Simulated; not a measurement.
# Lattice vibrations of NaF along high-symmetry lines

Villiaumite (NaF) in the cubic space group Fm3̄m, with a = 4.629 Å. Frequencies computed with PBEsol from force constants that density-functional perturbation theory gave on 4 × 4 × 4 wavevectors (a plane-wave cutoff of 420 eV and 8 × 8 × 8 k-points), at the computed lattice constants. The density of states beside it is slightly smoothed.

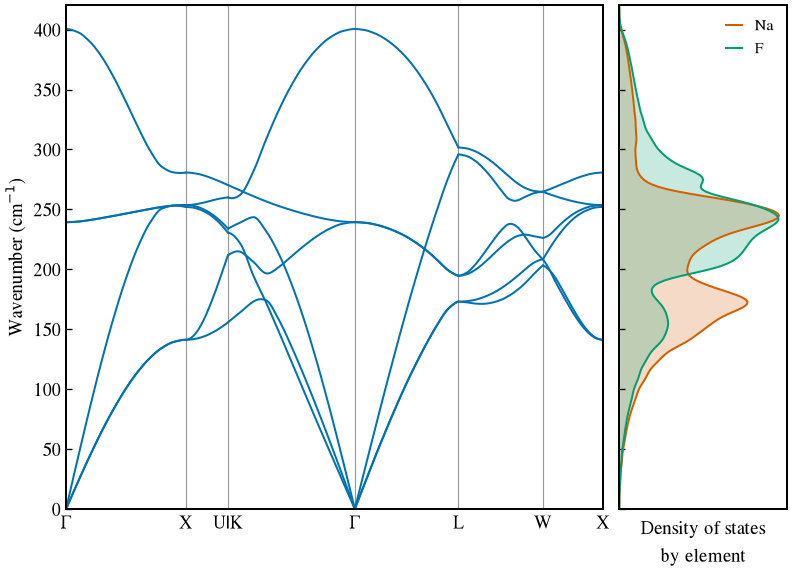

The primitive cell holds two atoms, which makes six branches: three acoustic ones and three optical ones. The density of states peaks near 245 cm⁻¹; half of all modes lie below 224 cm⁻¹. The slopes of the acoustic branches next to Γ give speeds of sound towards X of 3.2 km/s for the two transverse waves and 6.0 km/s for the longitudinal one. With these modes the heat capacity at 300 K is 91 % of the Dulong–Petit value. The zero-point energy comes to 40.6 meV per atom. Close to Γ the long-range electric field of the longitudinal optical vibrations matters: towards X the highest mode starts at 400 cm⁻¹, while without that field no zone-centre mode would lie above 239 cm⁻¹.

| point | frequencies (cm⁻¹) |
| --- | --- |
| Γ | 0.0 (3×), 239 (2×), 400 |
| X | 141 (2×), 252, 254 (2×), 281 |
| U, K | 156, 212, 230, 234, 260, 270 |
| L | 173 (2×), 195 (2×), 296, 302 |
| W | 203, 208 (2×), 226, 265 (2×) |

Run time: 32 s on 4 threads of Arm Neoverse V2, shared host (DFPT phonons, PBEsol, NaF, 2 atoms, k-mesh 8×8×8, cutoff 420 eV, q-mesh 4×4×4).
